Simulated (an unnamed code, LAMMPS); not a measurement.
# Settings and their price: Ca2+ triflate in diglyme and diethyl carbonate and dimethoxyethane at 400 K (131 atoms)

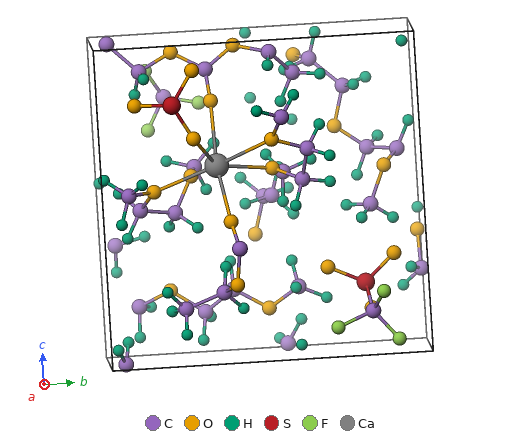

The cell (carbon purple, oxygen orange, hydrogen teal, sulfur red, fluorine green, calcium grey). Bonds to atoms that aren't drawn are left out. Some periodic images of atoms are drawn too.

Density of this cell: 1.14 g/cm³. The cell holds 131 atoms: 32 C, 22 O, 68 H, 2 S, 6 F and 1 Ca. Cell: a = 11.429 Å, b = 11.429 Å, c = 11.429 Å, α = 90.0°, β = 90.0°, γ = 90.0°. 2 diglyme, 2 diethyl carbonate, 2 dimethoxyethane, 1 Ca2+, 2 triflate placed at random, at 1.14 g/cm³; overlaps pushed apart, then 10 ps at 550 K with divalent ions of Li, Roberts, Chakravorty and Merz (J. Chem. Theory Comput. 9, 2733 (2013)); MMFF94 bonds, angles, torsions, charges and radii (Halgren, J. Comput. Chem. 17, 490 (1996)) in harmonic and 12-6 forms; charges of ions scaled by 0.8. Snapshot after 30 ps at 400 K and fixed volume.

Geometry: as in the input.

Reference run: Kohn-Sham DFT, PBE+D3(BJ), PAW (set soft_2), plane waves (unnamed code), cutoff 420 eV, Γ point, fixed occupations.

| Property | Result |
| --- | --- |
| r.m.s. force component | 1.117 eV/Å |
| pressure | 1.851 GPa |
| gap (highest filled to lowest empty level) | 3.634 eV |
| SCF cycles | 10 |
| time | 22 s on 4 threads of Arm Neoverse V1, shared host |

Q: Estimate how much each variant changes the results, and its time and memory.
- support functions low
- accuracy high
- cutoff 250 eV
- cutoff 300 eV
- k-mesh 2×2×2
- norm-conserving potentials (1320 eV)

Each row is set against the plane-wave reference (Kohn-Sham DFT, PBE+D3(BJ), PAW (set soft_2), plane waves; r.m.s. force component 1.12 eV/Å). Energies are set beside the reference only for runs with its functional, potentials and electron count. The program adds a Pulay correction for the finite basis to its stress, so pressure follows the cutoff otherwise than in a code without one. Times are for 4 threads of Arm Neoverse V1, shared host. The reference's time includes ELF and grids, which some other runs skip.

```csv
run,"Δ force, r.m.s. (meV/Å)",share of r.m.s. force (%),Δ energy (meV/atom),Δ pressure (GPa),Δ gap (eV),cycles,time,host memory (GiB)
reference,-,-,-,-,-,10,22 s,1.8
support functions low,6.02,0.539,-4.65,-0.0269,-0.0023,14,2.9 min,3.5
accuracy high,0.012,0.0011,0,0,0,12,24 s,1.9
cutoff 250 eV,318,28.5,627,2.35,0.0149,11,12 s,0.98
cutoff 300 eV,97.1,8.69,158,0.766,0.0036,11,16 s,1.2
k-mesh 2×2×2,1.77,0.159,-0.168,0.0016,-0.0099,10,2.9 min,9.3
norm-conserving potentials (1320 eV),16.5,1.47,-,0.0039,-0.0132,18,3.1 min,7.0
```

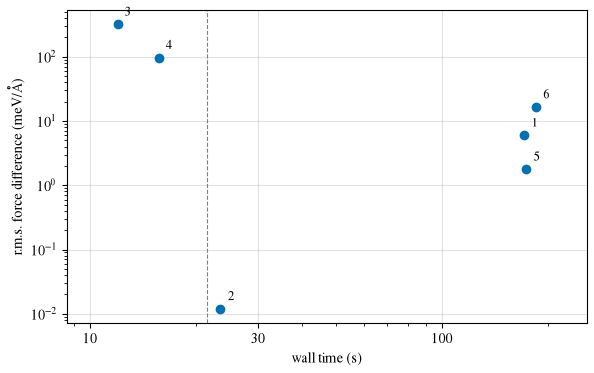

Force difference from the reference against wall time; the dashed line marks the reference's time. Points: 1 support functions low; 2 accuracy high; 3 cutoff 250 eV; 4 cutoff 300 eV; 5 k-mesh 2×2×2; 6 norm-conserving potentials (1320 eV).

The change to norm-conserving potentials (1320 eV) moves the forces by 16 meV/Å r.m.s. (1.5 %). Among numerical settings the force difference runs from 0.012 meV/Å (accuracy high) to 318 meV/Å (cutoff 250 eV). At 131 atoms the run with support functions low takes roughly 8.0 times the time of plane waves (whose run also made extra analyses, so the like-for-like ratio is larger), in 14 SCF cycles against 10. Differences between support functions and plane waves include what basis error the plane-wave run still has. 

[Logs are printed without paths, hosts, clocks, repeated set-up lines and the standing remarks that a program may print on its own settings, such as how far it seeks lower states.]

[Hosts, paths, dates, database ids (printed as entryN), source tags and the programs' standing remarks are cut or masked in the printed files.]

[The MMFF94 radii named for the starting cell were scaled by 0.96; in molecules described by MMFF94, hydrogen bound to N, O or S took a small fixed 12-6 site in their place.]
